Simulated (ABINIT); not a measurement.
# AlAs (F-43m): G0W0 in ABINIT against the bands in the self-energy, part 2 of 2

How does the gap of AlAs (F-43m) converge in the bands in the self-energy?

ABINIT 10.8.3; LDA and many-body steps on it, plane waves. Known limits of the many-body steps: not at the basis limit; exchange with frozen shells missing; no spin-orbit coupling; coarse k mesh.

So far. Step 2 (Screening, 4×4×4 mesh, 82 bands, screening to 176.9 eV): Local fields lower ε∞ by 11 %. On a Γ-centred mesh this coarse the value itself is usually too large, while a short band sum pulls it down.

### 4. 27 bands

Level of this step: G0W0 on LDA, plane waves, norm-conserving pseudopotentials (ABINIT).

The self-energy is evaluated for the states that the input lists, and the levels follow from it, in one-shot runs by the linearised quasiparticle equation.

The input, run.abi:

```
acell 3*1.0 Angstrom
rprim 
  0.000000000000 2.830400000000 2.830400000000
  2.830400000000 0.000000000000 2.830400000000
  2.830400000000 2.830400000000 -0.000000000000
ntypat 2
znucl 13 33
natom 2
typat 1 2
xred 
  0.000000000000 0.000000000000 0.000000000000
  0.250000000000 0.250000000000 0.250000000000
pp_dirpath "pseudos"
pseudos "Al.upf, As.upf"
ecut 34
ngkpt 4 4 4
nshiftk 1
shiftk 0 0 0
kptopt 1
chksymbreak 0
istwfk *1
occopt 1
irdwfk 1
optdriver 4
nband 27
gwcalctyp 0
ecutsigx 34
symsigma 1
nkptgw 2
kptgw 
  0.0000000000 0.0000000000 0.0000000000
  0.5000000000 0.5000000000 0.0000000000
bdgw 
  7 13
  8 11
ecuteps 6.5
irdscr 1
ppmodel 1
indata_prefix "in"
outdata_prefix "out"
tmpdata_prefix "tmp"
```

Launch:

```sh
$ OMP_NUM_THREADS=1 mpirun -n 4 abinit run.abi > log
```

Output:

```text
.Version 10.8.3 of ABINIT. v10.8.2 released Aug 2026.

 Symmetries : space group F-4 3 m (#216); Bravais cF (face-center cubic)
[... echo of the input left out ...]
== DATASET  1 ==================================================================
-   mpi_nproc: 4, omp_nthreads: 1 (-1 if OMP is not activated)

--- !DatasetInfo
iteration_state: {dtset: 1, }
dimensions: {natom: 2, nkpt: 8, mband: 27, nsppol: 1, nspinor: 1, nspden: 1, mpw: 2914, }
cutoff_energies: {ecut:  34.0, pawecutdg:  -1.0, }
electrons: {nelect:   1.80000000E+01, charge:   0.00000000E+00, occopt:   1.00000000E+00, tsmear:   1.00000000E-02, }

 SIGMA: Calculation of the GW corrections

 Based on a program developped by R.W. Godby, V. Olevano, G. Onida, and L. Reining.
 Incorporated in ABINIT by V. Olevano, G.-M. Rignanese, and M. Torrent.
.Using double precision arithmetic ; gwpc =  8

[... cell and pseudopotentials left out ...]
--------------------------------------------------------------------------------

 ==== K-mesh for the wavefunctions ====
 Number of points in the irreducible wedge :     8
[... list of points left out ...]
 Together with 24 symmetry operations and time-reversal symmetry
 yields    64 points in the full Brillouin Zone.

 ==== Q-mesh for screening function ====
 Number of points in the irreducible wedge :     8
[... list of points left out ...]
 Together with 24 symmetry operations and time-reversal symmetry
 yields    64 points in the full Brillouin Zone.

 vcoul_init : cutoff-mode = AUXILIARY_FUNCTION
 q-points for optical limit:   1
     1)      0.000010    0.000020    0.000030
 setmesh: FFT mesh size selected  =    40x   40x   40
          total number of points  =        64000

 Number of electrons calculated from density =   18.0000; Expected =   18.0000
[...]
number of omega for Sigma on real axis              0
 max omega for Sigma on real axis  [eV]           0.00
 zcut for avoiding poles [eV]                     0.10

 EPSILON^-1 parameters (SCR file):
 dimension of the eps^-1 matrix on file            259
 dimension of the eps^-1 matrix used               259
 number of plane-waves for wavefunctions          2891
 number of bands                                    82
 number of q-points in IBZ                           8
 number of frequencies                               2
 number of real frequencies                          1
 number of imag frequencies                          1

 matrix elements of self-energy operator (all in [eV])

 Perturbative Calculation

--- !SelfEnergy_ee
iteration_state: {dtset: 1, }
kpoint     : [   0.000,    0.000,    0.000, ]
spin       : 1
KS_gap     :    1.835
QP_gap     :    2.842
Delta_QP_KS:    1.007
data: !SigmaeeData |
     Band     E0 <VxcDFT>   SigX SigC(E0)      Z dSigC/dE  Sig(E)    E-E0       E
        7   3.709 -12.770 -15.317   2.203   0.787  -0.270 -13.040  -0.270   3.438
        8   3.709 -12.770 -15.317   2.203   0.787  -0.270 -13.040  -0.270   3.438
        9   3.709 -12.770 -15.317   2.203   0.787  -0.270 -13.040  -0.270   3.438
[...]
--- !SelfEnergy_ee
iteration_state: {dtset: 1, }
kpoint     : [   0.500,    0.500,    0.000, ]
spin       : 1
KS_gap     :    3.523
QP_gap     :    4.477
Delta_QP_KS:    0.953
data: !SigmaeeData |
     Band     E0 <VxcDFT>   SigX SigC(E0)      Z dSigC/dE  Sig(E)    E-E0       E
[...]
10   5.060  -8.534  -4.576  -3.343   0.804  -0.244  -8.039   0.495   5.554
       11   5.922  -9.156  -5.076  -3.297   0.802  -0.247  -8.528   0.628   6.550

== END DATASET(S) ==============================================================
================================================================================

 -outvars: echo values of variables after computation  --------
           etotal      0.0000000000E+00
            nband          27
             nkpt           8
          spgroup         216
 [... the other variables as echoed above ...]

 Calculation completed.
```

Run time: 5.3 s. Hardware: 4 MPI ranks of Arm Neoverse V1, shared host; peak memory 0.59 GiB; 21 s of CPU time.

This step gave:

| Quantity | Value |
| --- | --- |
| G0W0 gap on the points computed | 2.116 eV |
| starting gap on the mesh | 1.351 eV |
| k of the valence top | 0, 0, 0 |
| k of the conduction bottom | 0.5, 0.5, 0 |
| Z at the valence top | 0.787 |
| Z at the conduction bottom | 0.804 |
| least direct G0W0 gap on the computed points | 2.842 eV |

The gap on the mesh goes from 1.35 eV to 2.12 eV, a correction of +0.77 eV.

### 5. 52 bands

run.abi: that of step 4 with these lines changed.

```diff
@@ -24,3 +24,3 @@
 optdriver 4
-nband 27
+nband 52
 gwcalctyp 0
```

Output:

```text
.Version 10.8.3 of ABINIT. v10.8.2 released Aug 2026.

 Symmetries : space group F-4 3 m (#216); Bravais cF (face-center cubic)
[... echo of the input left out ...]
== DATASET  1 ==================================================================
-   mpi_nproc: 4, omp_nthreads: 1 (-1 if OMP is not activated)

--- !DatasetInfo
iteration_state: {dtset: 1, }
dimensions: {natom: 2, nkpt: 8, mband: 52, nsppol: 1, nspinor: 1, nspden: 1, mpw: 2914, }
cutoff_energies: {ecut:  34.0, pawecutdg:  -1.0, }
[...]
Band     E0 <VxcDFT>   SigX SigC(E0)      Z dSigC/dE  Sig(E)    E-E0       E
[...]
10   5.060  -8.534  -4.576  -3.629   0.801  -0.249  -8.271   0.263   5.323
       11   5.922  -9.156  -5.076  -3.634   0.798  -0.254  -8.799   0.356   6.278

== END DATASET(S) ==============================================================
================================================================================

 -outvars: echo values of variables after computation  --------
           etotal      0.0000000000E+00
            nband          52
             nkpt           8
          spgroup         216
 [... the other variables as echoed above ...]

 Calculation completed.
```

Elapsed: 7.5 s, on 4 MPI ranks; peak memory 0.64 GiB.

This step gave:

- G0W0 gap on the points computed: 2.248 eV
- starting gap on the mesh: 1.351 eV
- k of the valence top: 0, 0, 0
- k of the conduction bottom: 0.5, 0.5, 0
- least direct G0W0 gap on the computed points: 2.893 eV

Against the run before, the gap moves by +0.132 eV.

### 6. 82 bands

run.abi: that of step 5 with these lines changed.

```diff
@@ -24,3 +24,3 @@
 optdriver 4
-nband 52
+nband 82
 gwcalctyp 0
```

Output:

```text
.Version 10.8.3 of ABINIT. v10.8.2 released Aug 2026.

 Symmetries : space group F-4 3 m (#216); Bravais cF (face-center cubic)
[... echo of the input left out ...]
== DATASET  1 ==================================================================
-   mpi_nproc: 4, omp_nthreads: 1 (-1 if OMP is not activated)

--- !DatasetInfo
iteration_state: {dtset: 1, }
dimensions: {natom: 2, nkpt: 8, mband: 82, nsppol: 1, nspinor: 1, nspden: 1, mpw: 2914, }
cutoff_energies: {ecut:  34.0, pawecutdg:  -1.0, }
[...]
Band     E0 <VxcDFT>   SigX SigC(E0)      Z dSigC/dE  Sig(E)    E-E0       E
[...]
10   5.060  -8.534  -4.576  -3.715   0.800  -0.250  -8.340   0.194   5.254
       11   5.922  -9.156  -5.076  -3.731   0.797  -0.255  -8.878   0.278   6.200

== END DATASET(S) ==============================================================
================================================================================

 -outvars: echo values of variables after computation  --------
           etotal      0.0000000000E+00
            nband          82
             nkpt           8
          spgroup         216
 [... the other variables as echoed above ...]

 Calculation completed.
```

The job ended after 10 s (4 MPI ranks; peak memory 0.75 GiB).

This step gave:

| Property | Result |
| --- | --- |
| G0W0 gap on the points computed | 2.309 eV |
| starting gap on the mesh | 1.351 eV |
| k of the valence top | 0, 0, 0 |
| k of the conduction bottom | 0.5, 0.5, 0 |
| least direct G0W0 gap on the computed points | 2.903 eV |

Against the run before, the gap moves by +0.061 eV.

### 7. The runs together

Times are wall times on 4 MPI ranks of Arm Neoverse V1, shared host, good to a factor of about two. A run's time includes the screening step that it read.

```csv
run,mesh,bands,screening cutoff (eV),DFT gap (eV),gap on the mesh (eV),direct (eV),ε∞ used,time
17 bands,4×4×4,17,176.9,1.351,2.016,2.782,15.81,25 s
27 bands,4×4×4,27,176.9,1.351,2.116,2.842,15.81,26 s
52 bands,4×4×4,52,176.9,1.351,2.248,2.893,15.81,28 s
82 bands,4×4×4,82,176.9,1.351,2.309,2.903,15.81,31 s
```

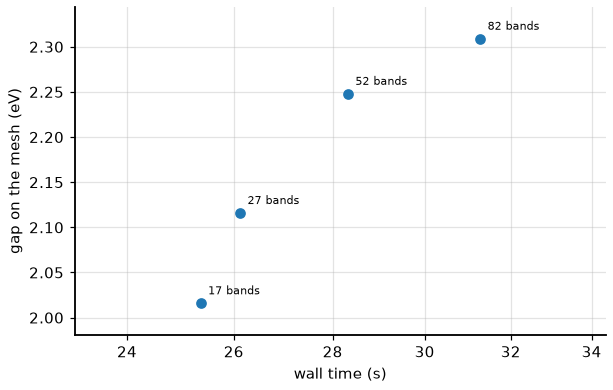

Result against wall time.

### 8. What came out

- 17 bands: 2.016 eV
- 27 bands: 2.116 eV
- 52 bands: 2.248 eV
- 82 bands: 2.309 eV
- known limits: not at the basis limit; exchange with frozen shells missing; no spin-orbit coupling; coarse k mesh

In words: The setting moved: bands in the self-energy. From 17 bands to 82 bands the gap moves by +0.29 eV. The last step still moves it by +0.061 eV. Bands and screening cutoff are coupled, so a series along one setting does not show full convergence. Bands and cutoff are finite, so the gap is not at the basis limit. The miss can reach some tenths of an eV and take either sign; the mesh is an error of its own. In the G0W0 runs levels were corrected at 2 k points alone, so a gap called «on the mesh» is the least over those, and an edge elsewhere would be missed. The 4×4×4 mesh is coarse for this cell, which bears on the long-range parts of exchange and screening. The norm-conserving file of at least one element keeps a d shell over frozen s and p shells of the same row. Exchange with those shells is missing from the self-energy, an error of 0.3 to 0.9 eV in cases checked, whose sign depends on which edge lies on those atoms. The many-body steps are scalar-relativistic: spin-orbit coupling is not in them.

[Paths, hosts, dates, memory and timing lines, banners, echoed tables and standing remarks are left out of the program output.]

[Logs are printed without paths, hosts, clocks, repeated set-up lines and the standing remarks that a program may print on its own settings, such as how far it seeks lower states.]

[Runs of the session that timed out or met a known fault of the program may be left out.]

[Hosts, paths, dates, database ids (printed as entryN), source tags and the programs' standing remarks are cut or masked in the printed files.]

[G0W0 gaps are taken among the corrected bands and points alone; a level outside them can change the order at an edge.]

[Where the unnamed code stands beside ABINIT at settings called matched, ABINIT's density can come from a denser mesh and the files from another edition; pairs whose starting gaps differed by over 0.03 eV were left out, so agreement reads better than it is.]
